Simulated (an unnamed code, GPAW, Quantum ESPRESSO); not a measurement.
**Simulated XPS, UPS and emission spectra of BaS**

Wanted: projected DOS of BaS, weighted into photoemission and X-ray emission spectra, at several levels of theory.

From the literature, measured:
- Band energy, S L2,3 X-ray emission energy of the feature assigned to Ba 5p-derived bands, absolute emission energy (not referenced to the valence band maximum): 147.1 eV (soft X-ray emission spectroscopy; commercial 99.7% powder pressed on carbon tape, handled without air exposure; Additional feature in core-level emission, assigned to Ba 5p by aligning calculated and experimental energy scales; absolute energy includes S 2p core level, spin-orbit component not stated). “Satellite-Dominated Sulfur L2,3 X-ray Emission of Alkaline Earth Metal Sulfides”, 2023, pmc:9909793.

Calculated with the unnamed code, Quantum ESPRESSO 7.5 and GPAW 26.7.0; DFT, PBEsol, plane-wave PAW, default files, scalar-relativistic, in the first sound run; inputs show where later runs differ.

### Step 1. Starting point

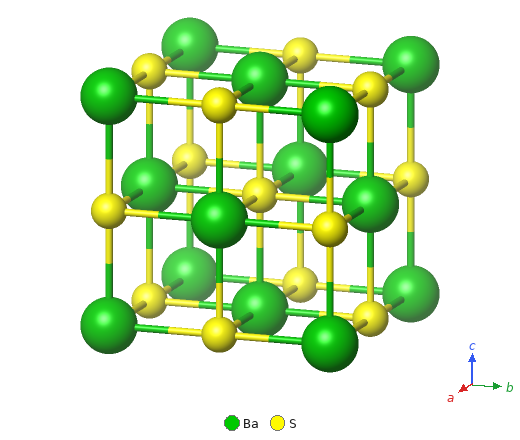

Start, viewed slightly off an axis; barium green, sulfur yellow. This picture shows the conventional cell, with its axes. Some periodic images of atoms are drawn too.

### Step 2. The base run

First the ground state, then the DOS by atom and shell, which the cross sections turn into spectra. The DOS is taken on a denser mesh than the density.

input.yaml reads:

```yaml
crystal:
  lattice:
    - [0.0, 3.19375, 3.19375]
    - [3.19375, 0.0, 3.19375]
    - [3.19375, 3.19375, 0.0]
  atoms:
    - { symbol: Ba, position: [0.0, 0.0, 0.0] }
    - { symbol: S, position: [0.5, 0.5, 0.5] }
kpoints:
  mp_grid: { grid: [8, 8, 8] }
  band_path:
    path:
      - [[0.0, 0.0, 0.0], [0.5, 0.0, 0.5], [0.625, 0.25, 0.625]]
      - [[0.375, 0.375, 0.75], [0.0, 0.0, 0.0], [0.5, 0.5, 0.5], [0.5, 0.25, 0.75], [0.5, 0.0, 0.5]]
    npoints: 15
scf:
  occupations: { method: fermi_dirac, width: 0.02 }
  n_extra_bands: 8
hamiltonian:
  xc: pbesol
  pseudopotentials: { kind: paw }
output:
  forces: true
  stress: true
  dos:
    projected: true
    de: 0.05
    e_range: [-30, 12]
    nscf_kmesh: { grid: [14, 14, 14] }
  fatbands: true
```

Launch:

```
$ dft run input.yaml --threads 4 --pin off --max-ram 8192MiB --backend cpu --events-out ev --progress --plain --runs-dir out
```

Numbers of over 12 decimals in the logs are rounded to 6 here.

Output:

```text
scf.n_extra_bands = 8 over 8 filled bands (N_el = 16.0): the run solves 16 bands
Engine: dft, x86_64-unknown-linux-gnu
Pseudopotentials: kind: paw
Pseudopotential: Ba, paw, valence charge 10, recommended cutoff 420 eV (normal), Ba.paw
Pseudopotential: S, paw, valence charge 6, recommended cutoff 420 eV (normal), S.paw
Functional definition: PBEsol
  exchange = pbesol_x
  correlation = pbesol_c
Crystal: 2 atoms, lattice volume = 65.153 Å³
Basis set: ecut = 420 eV, 1243 PW (Γ), exchange–correlation on 64×64×64 points (8 copies of the dense FFT grid, shifted against one another)
Bands: 16, of which v1, the nominal top of the filled ones, is band 8 counted from 1 (7 counted from 0)
Symmetry: 48 space group operations
Space group: Fm-3m (ITA 225), of the structure as read, at distance tolerance 4.0e-5 Å
k-points: 29 of 512
Non-local potential: Ba, projectors of the file, l = 0: 3, l = 1: 2, l = 2: 2, l = 3: 2
Non-local potential: S, projectors of the file, l = 0: 2, l = 1: 2, l = 2: 2
PAW form: soft (Blöchl's): semilocal exchange-correlation on the pseudo side does not see the compensation charge
PAW frozen core: Ba, regenerated for the run's functional, and the local potential with it (the file was generated under x = pbe(κ = 0.804, μ = 0.219515), c = pbe(β = 0.066725))
PAW frozen core: S, regenerated for the run's functional, and the local potential with it (the file was generated under x = pbe(κ = 0.804, μ = 0.219515), c = pbe(β = 0.066725))
PAW one-centre angular grid: Ba, 194 points (default); XC on 64 Gauss nodes
PAW one-centre angular grid: S, 110 points (default); XC on 64 Gauss nodes
Initial density: superposition of atomic densities (neutral atoms: chi_scale 0, normalization atom), corrected by the library's trained network
Initial wavefunctions: pseudopotential atomic-orbital guess
Functional: x = pbesol(κ = 0.804, μ = 0.123457), c = pbesol(β = 0.046)
SCF iter   1: F=—  HF=-6751.800269 eV  |F-HF|=—  |Δ(HF+E_count)|=         —  Δρ=4.35e-3  dr2=2.73e-2  ethr=1.77e-3  ⟨swp⟩=9.7  Hψ=3728  notcnv=0  defer=3
preconditioner: auto → none  [insulator: Δε(μ)=1.950 eV  Ē_g=13.253 eV  σ=0.020 eV  W_gap=1.00  n_scr=14 (ndim 8)  ℏωp=17.2 eV  f_vac=0.000  D(μ)=0.00/eV (n_scr^D=0)  ε∞_Penn≈2.7]
SCF iter   2: F=—  HF=-6751.792622 eV  |F-HF|=—  |Δ(HF+E_count)|=   7.65e-3  Δρ=1.69e-3  dr2=2.53e-3  ethr=1.71e-4  ⟨swp⟩=3.0  Hψ=1036  notcnv=0  defer=80
SCF iter   3: F=—  HF=-6751.791872 eV  |F-HF|=—  |Δ(HF+E_count)|=   7.51e-4  Δρ=5.58e-4  dr2=1.82e-4  ethr=1.58e-5  ⟨swp⟩=2.4  Hψ=645  notcnv=0  defer=81
SCF iter   4: F=—  HF=-6751.791883 eV  |F-HF|=—  |Δ(HF+E_count)|=   1.16e-5  Δρ=9.01e-5  dr2=5.52e-6  ethr=1.14e-6  ⟨swp⟩=2.6  Hψ=582  notcnv=0  defer=81
SCF iter   5: F=—  HF=-6751.791875 eV  |F-HF|=—  |Δ(HF+E_count)|=   8.11e-6  Δρ=4.02e-5  dr2=2.08e-6  ethr=3.45e-8  ⟨swp⟩=2.2  Hψ=541  notcnv=0  defer=81
SCF iter   6: F=—  HF=-6751.791875 eV  |F-HF|=—  |Δ(HF+E_count)|=   5.47e-7  Δρ=1.39e-5  dr2=2.49e-7  ethr=1.30e-8  ⟨swp⟩=2.3  Hψ=473  notcnv=0  defer=81
SCF iter   7: F=-6751.791875 eV  HF=-6751.791875 eV  |F-HF|=4.65e-9  |Δ(HF+E_count)|=   6.98e-8  Δρ=2.18e-6  dr2=6.34e-9  ethr=6.25e-10  ⟨swp⟩=9.4  Hψ=2654  notcnv=0
SCF 1 converged in 7 iterations: F = -6751.791875 eV  dr2 = 6.34e-9
  greatest PAW one-centre occupation: 0.955 electrons in one spin orbital (limit 2), on the Ba atom at site 0 (counted from 0), in its partial waves of l = 0
NSCF: frozen V_eff on 92 k-points
NSCF: frozen V_eff on 104 k-points
SCF converged after 7 iterations
Free energy (F): -6751.791875 eV
Harris-Foulkes:  -6751.791875 eV  (|F-HF|=4.65e-9)
Internal energy: -6751.791875 eV  (E = F + TS)
E sigma→0 (E₀):  -6751.791875 eV
Fermi energy:    6.717630 eV
--- Per-component energies (eV) ---
  E_band       = -52.542024
  E_kinetic    = 275.767040
  E_local      = -402.478025  (includes V_loc(G=0)·N_el)
  E_nonlocal   = 86.660035
  E_hartree    = 126.768392
  E_xc         = -263.881820
  E_vxc        = -224.118154  (∫ρ·V_xc dr)
  E_paw        = -5724.603314  (= ΣΔE_a)
  E_vpaw       = -41.910773  (= ΣTr[D̂ρ^β])
  E_aug_tail   = -0.000000  (compensation charges beyond the density's cutoff)
  E_ewald      = -850.237565
  E_core_change = 0.213382  (= ΣΔE_core)
  E_smearing   = -0.000000  (= −TS)
  E_closure    = 0.000000  (closes the sum)
  Σ components = -6751.791875   (vs F -6751.791875, Δ=0.00e0)
--- Forces (eV/Å), atoms counted from 1 ---
  atom   1  Ba    -0.00000000     0.00000000    -0.00000000
  atom   2  S      0.00000000    -0.00000000     0.00000000
  max |Σ_I F_I| component: 1.02e-29 eV/Å
--- Stress (GPa, compression-positive) ---
       -1.151234      -0.000000       0.000000
        0.000000      -1.151234       0.000000
        0.000000       0.000000      -1.151234
  P = ⅓ Tr σ = -1.1512 GPa (-11.512 kbar)
--- Band table (eV; the first three rows and the last of 29) ---
  k-point 0: bands = [... 4 lower, -4.6060, 5.6757, 5.6757, 5.6757, 9.1743, 9.5579, 9.5579, 9.5579, ... 4 higher]
  k-point 1: bands = [... 4 lower, -4.2639, 5.2694, 5.4790, 5.4790, 9.5030, 9.7806, 9.7806, 9.8003, ... 4 higher]
  k-point 2: bands = [... 4 lower, -3.7901, 4.5393, 5.0853, 5.0853, 9.6885, 10.4079, 10.4079, 10.9938, ... 4 higher]
  k-point 28: bands = [... 4 lower, -3.9392, 4.5945, 5.2342, 5.2342, 9.8754, 9.8754, 11.9917, 12.5239, ... 4 higher]
```

The job ended after 2.1 s (4 threads of Intel Xeon at 2.60GHz (Ice Lake), shared host; peak memory 0.42 GiB; 7.1 s of CPU time).

In the SCF lines HF is the Harris–Foulkes energy and dr2 the Hartree energy of the density residual, in eV; the loop may stop once dr2 is under the threshold and the program's other checks hold. Hψ counts applications of the Hamiltonian.

Numbers from this step:

| Property | Result |
| --- | --- |
| free energy | -6751.7919 eV |
| Fermi energy | 6.718 eV |
| symmetry operations | 48 |
| pressure | -1.151 GPa |
| gap on the k-mesh | 2.081 eV |
| zero of energy | valence-band maximum |
| share of occupied states in no projected shell | 0.0185 of the occupied states in the window |
| gap on the path | 2.081 eV |
| least direct gap on the path | 2.189 eV |
| valence top on path | 0 eV |

Electronic bands along the path, in eV, zero at the valence-band maximum; v1 is the highest filled band, c1 the lowest empty one:

| point | v4 | v3 | v2 | v1 | c1 | c2 | c3 | c4 |
| --- | --- | --- | --- | --- | --- | --- | --- | --- |
| Γ | -10.28 | 0.00 | 0.00 | 0.00 | 3.50 | 3.88 | 3.88 | 3.88 |
| X | -10.19 | -0.46 | -0.11 | -0.11 | 2.08 | 5.99 | 6.02 | 7.60 |
| U | -9.66 | -0.91 | -0.56 | -0.48 | 3.23 | 5.83 | 6.61 | 6.70 |
| jump to K | -9.66 | -0.91 | -0.56 | -0.48 | 3.23 | 5.83 | 6.61 | 6.70 |
| Γ | -10.28 | 0.00 | 0.00 | 0.00 | 3.50 | 3.88 | 3.88 | 3.88 |
| L | -9.00 | -1.91 | -1.03 | -1.03 | 5.39 | 5.56 | 6.37 | 6.37 |
| W | -9.62 | -1.08 | -0.44 | -0.44 | 4.20 | 4.20 | 6.32 | 6.85 |
| X | -10.19 | -0.46 | -0.11 | -0.11 | 2.08 | 5.99 | 6.02 | 7.60 |

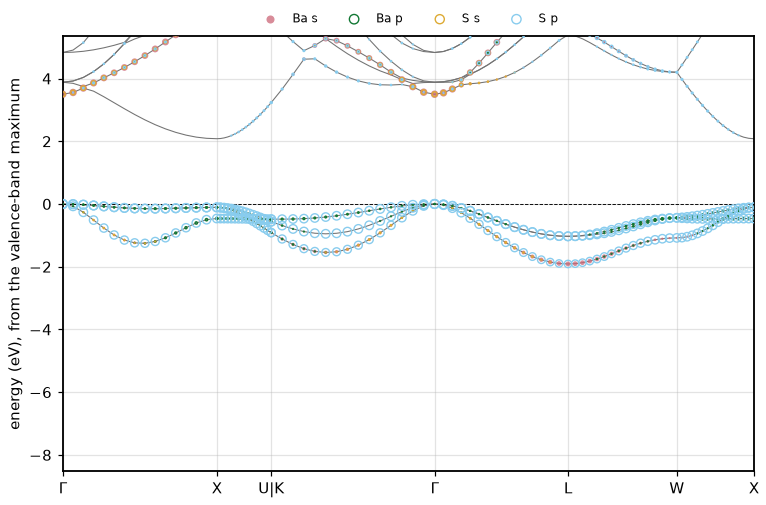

Electronic bands along the path; dots are coloured as in the legend, and their area grows with the weight.

The DOS has structure finer than the step of the table below, so its rows give means over 2.5 eV, whole bins alone (the curve runs from -27.4 to 8.12 eV). Peaks (eV: height): total -25.88: 20, -11.08: 14.8, -0.48: 7.28, 6.32: 4.38; Ba 5p -11.78: 2.93, -11.08: 14.4; S 3p -0.48: 6.63; S 3s -11.88: 1.05, -9.38: 2.32; Ba 6s -25.88: 0.257, -1.48: 0.428, 5.62: 0.604, 7.72: 0.240.

DOS against E, zero at the valence-band maximum; means over each step; values in states/eV/cell:

| E (eV) | total | Ba 5p | S 3p | S 3s | Ba 6s | Ba 6p | Ba 5s |
| --- | --- | --- | --- | --- | --- | --- | --- |
| -25.0 | 0.800 | 1.5e-5 | 0.00877 | 5.8e-4 | 0.0103 | 0 | 0.780 |
| -22.5 | 0 | 0 | 0 | 0 | 0 | 0 | 0 |
| -20.0 | 0 | 0 | 0 | 0 | 0 | 0 | 0 |
| -17.5 | 0 | 0 | 0 | 0 | 0 | 0 | 0 |
| -15.0 | 0 | 0 | 0 | 0 | 0 | 0 | 0 |
| -12.5 | 0.980 | 0.742 | 0.0173 | 0.181 | 0.0392 | 0 | 0 |
| -10.0 | 2.22 | 1.50 | 0.0304 | 0.555 | 0.0309 | 0.103 | 0 |
| -7.5 | 0 | 0 | 0 | 0 | 0 | 0 | 0 |
| -5.0 | 0 | 0 | 0 | 0 | 0 | 0 | 0 |
| -2.5 | 0.421 | 0 | 0.326 | 0.00340 | 0.0724 | 0.00477 | 0 |
| 0.0 | 1.98 | 0 | 1.79 | 0.00349 | 0.0397 | 0.0449 | 0 |
| 2.5 | 0.404 | 0 | 0.00892 | 9.1e-4 | 0.00361 | 1.2e-4 | 0 |
| 5.0 | 2.10 | 0 | 0.0865 | 0.0415 | 0.286 | 0.00527 | 0 |

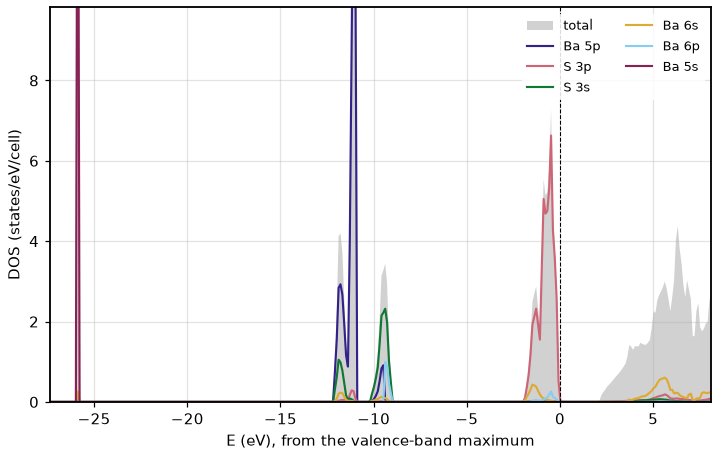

DOS against E. The peaks of deep states run off the scale.

This run's widths, added to any smearing of the DOS itself: Gaussian 0.1 eV, Lorentzian 0.05 eV plus 0.03 an eV of depth. Table of intensity by binding energy, zero at the valence-band maximum; values in % of the maximum within 13 eV:

| binding energy (eV) | 21.2 eV | 100 eV | 1486.7 eV | 8047.8 eV |
| --- | --- | --- | --- | --- |
| 0 | 8.26 | 8.30 | 1.29 | 0.211 |
| 5 | 0.0653 | 0.183 | 0.246 | 0.228 |
| 10 | - | 10.2 | 12.8 | 10.7 |
| 15 | - | 0.204 | 0.563 | 0.576 |
| 20 | - | 0.117 | 0.248 | 0.361 |
| 25 | - | 3.06 | 5.86 | 10.4 |

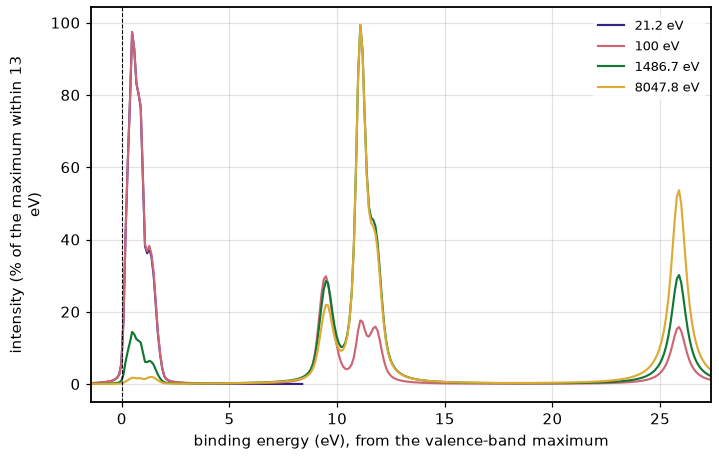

Intensity, plotted against binding energy.

Maxima picked by a test of local sharpness, so broad peaks and shoulders can be missing; peaks within 0.45 eV of a curve's cut are left out. Valence peaks, by row:

| photon energy (eV) | binding energy (eV) | height (% of the maximum within 13 eV) | main shell | its share (%) |
| --- | --- | --- | --- | --- |
| 21.2 | 1.253 | 37.59 | S 3p | 99.63 |
| 21.2 | 0.5028 | 100 | S 3p | 99.73 |
| 100 | 25.85 | 15.87 | Ba 5s | 97.73 |
| 100 | 11.75 | 15.94 | S 3s | 62.71 |
| 100 | 11.1 | 17.88 | Ba 5p | 75.02 |
| 100 | 9.453 | 29.98 | S 3s | 95.36 |
| 100 | 1.253 | 38.33 | S 3p | 97.77 |
| 100 | 0.5028 | 100 | S 3p | 99.78 |
| 1487 | 25.85 | 30.32 | Ba 5s | 99.57 |
| 1487 | 11.1 | 100 | Ba 5p | 97.97 |
| 1487 | 9.503 | 28.76 | S 3s | 69.8 |
| 1487 | 1.303 | 6.443 | S 3p | 83.73 |
| 1487 | 0.5028 | 14.82 | S 3p | 97.44 |
| 8048 | 25.85 | 53.91 | Ba 5s | 99.79 |
| 8048 | 11.1 | 100 | Ba 5p | 98.74 |
| 8048 | 9.503 | 22.23 | S 3s | 60.22 |

The intensity has structure finer than the step of the table below, so its rows give means over 2 eV, whole bins alone (the curve runs from -27.4 to 1.42 eV). Peaks (eV: height): S K-beta -0.7: 99.8; S L2,3 -11.8: 34.5, -9.5: 99.8.

Shapes are the site's partial DOS without matrix elements, which overweights lines from ligand s bands. Intensity against emission energy less the core level's binding energy, zero at the valence-band maximum; means over each step; values in % of the unpolarised maximum:

| emission energy less the core level's binding energy (eV) | S K-beta | S L2,3 |
| --- | --- | --- |
| -26 | 0.255 | 0.0795 |
| -24 | 0.0904 | 0.0526 |
| -22 | 0.0555 | 0.0651 |
| -20 | 0.0601 | 0.0946 |
| -18 | 0.0751 | 0.154 |
| -16 | 0.105 | 0.301 |
| -14 | 0.192 | 1.01 |
| -12 | 1.17 | 17.5 |
| -10 | 0.877 | 47.2 |
| -8 | 0.434 | 8.22 |
| -6 | 0.706 | 0.643 |
| -4 | 2.02 | 0.258 |
| -2 | 28.7 | 0.607 |
| 0 | 51.8 | 0.324 |

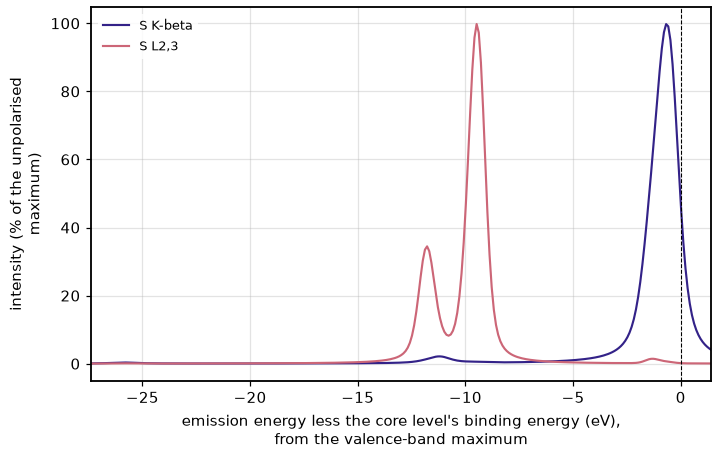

Intensity, plotted against emission energy less the core level's binding energy.

Sums over each group's atoms; left-over states aren't shared out by site. Site centres, by row:

| group | element | shell | occupied states | centre of occupied part (eV) | centre up to the window's top (eV) |
| --- | --- | --- | --- | --- | --- |
| Ba1 | Ba | 5s | 1.951 | -25.86 | -25.86 |
| Ba1 | Ba | 6s | 0.4815 | -6.094 | 2.068 |
| Ba1 | Ba | 5p | 5.596 | -11.19 | -11.19 |
| Ba1 | Ba | 6p | 0.3811 | -6.475 | -5.946 |
| S2 | S | 3s | 1.858 | -9.997 | -9.057 |
| S2 | S | 3p | 5.435 | -1.093 | -0.684 |

Window up to 8.1 eV. Shell moments, by row:

| element | shell | occupied states an atom | centre of occupied part (eV) | rms width of occupied part (eV) | centre up to the window's top (eV) | rms width up to the window's top (eV) |
| --- | --- | --- | --- | --- | --- | --- |
| Ba | 5s | 1.951 | -25.86 | 0.01737 | -25.86 | 0.01737 |
| Ba | 6s | 0.4815 | -6.094 | 6.544 | 2.068 | 6.755 |
| Ba | 5p | 5.596 | -11.19 | 0.4764 | -11.19 | 0.4764 |
| Ba | 6p | 0.3811 | -6.475 | 4.049 | -5.946 | 4.672 |
| S | 3s | 1.858 | -9.997 | 1.394 | -9.057 | 3.924 |
| S | 3p | 5.435 | -1.093 | 2.224 | -0.684 | 2.715 |

Shapes are the site's partial DOS without matrix elements, which overweights lines from ligand s bands. Emission peaks, by row:

| line | energy (eV) | height (%) |
| --- | --- | --- |
| S K-beta | -0.6528 | 100 |
| S L2,3 | -11.8 | 34.54 |
| S L2,3 | -9.453 | 100 |

Table of broadened DOS, unweighted empty DOS by E, zero at the valence-band maximum; read off at these points:

| E (eV) | broadened DOS, unweighted empty DOS (states/eV/cell) |
| --- | --- |
| 1.50 | 2.7e-4 |
| 2.00 | 0.0523 |
| 2.50 | 0.343 |
| 3.00 | 0.630 |
| 3.50 | 1.01 |
| 4.00 | 1.36 |
| 4.50 | 1.46 |
| 5.00 | 2.04 |
| 5.50 | 2.73 |
| 6.00 | 2.95 |
| 6.37 | 3.55 |
| 6.50 | 3.41 |
| 7.00 | 2.43 |

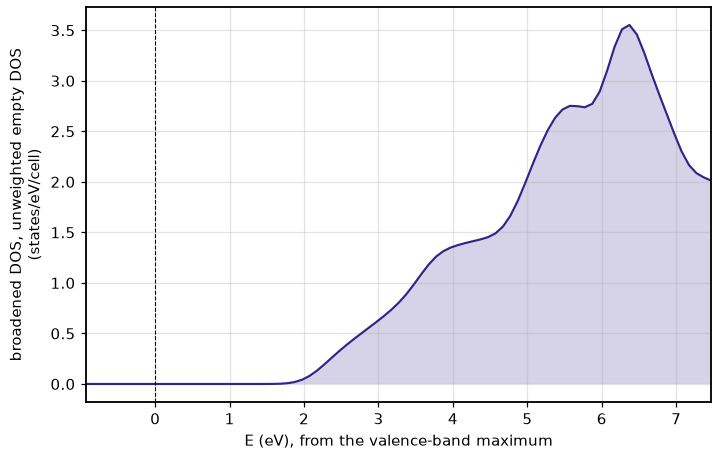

Broadened DOS, unweighted empty DOS, plotted against E.

The spectra weight each projected shell by its atomic cross section (Dirac–Hartree–Slater) and angular factor, for linear light with the analyser at 10° from the polarisation. Broadening, on top of any smearing of the DOS itself: a Gaussian of 0.1 eV and a Lorentzian of 0.05 eV plus 0.03 times the binding energy (full widths), Fermi edge at 77 K. Curves are cut 10 eV under the photon energy, above any shell that the free atom's threshold puts out of reach, or at the lower edge of the window: 8.4 eV at 21.2 eV, 27.4 eV at 100 eV, 27.4 eV at 1486.7 eV and 27.4 eV at 8047.8 eV. Dipole terms alone, which is rough above 3 keV; no background, satellites or final-state effects.

Share of each shell in the spectrum's area (%), by photon energy:

| shell | 21.2 eV | 100 eV | 1486.7 eV | 8047.8 eV |
| --- | --- | --- | --- | --- |
| Ba 5s | 0.0 | 11.7 | 21.3 | 36.0 |
| Ba 5p | 0.0 | 8.1 | 55.5 | 53.1 |
| S 3s | 0.0 | 21.8 | 14.6 | 9.2 |
| S 3p | 99.7 | 58.0 | 7.9 | 0.7 |

At this level the gap is 2.08 eV on the path.

(Continued in part 2 of 7.)

[Logs are printed without paths, hosts, clocks, repeated set-up lines and the standing remarks that a program may print on its own settings, such as how far it seeks lower states.]

[Hosts, paths, dates, database ids (printed as entryN), source tags and the programs' standing remarks are cut or masked in the printed files.]

[Maps of the electrostatic potential energy from the unnamed code leave out the sawtooth potential of an applied field or a dipole correction, so their vacuum need not be flat; work functions include it.]

[Peak lists hold at most the 14 tallest peaks of each spectrum; further lines can be left out.]
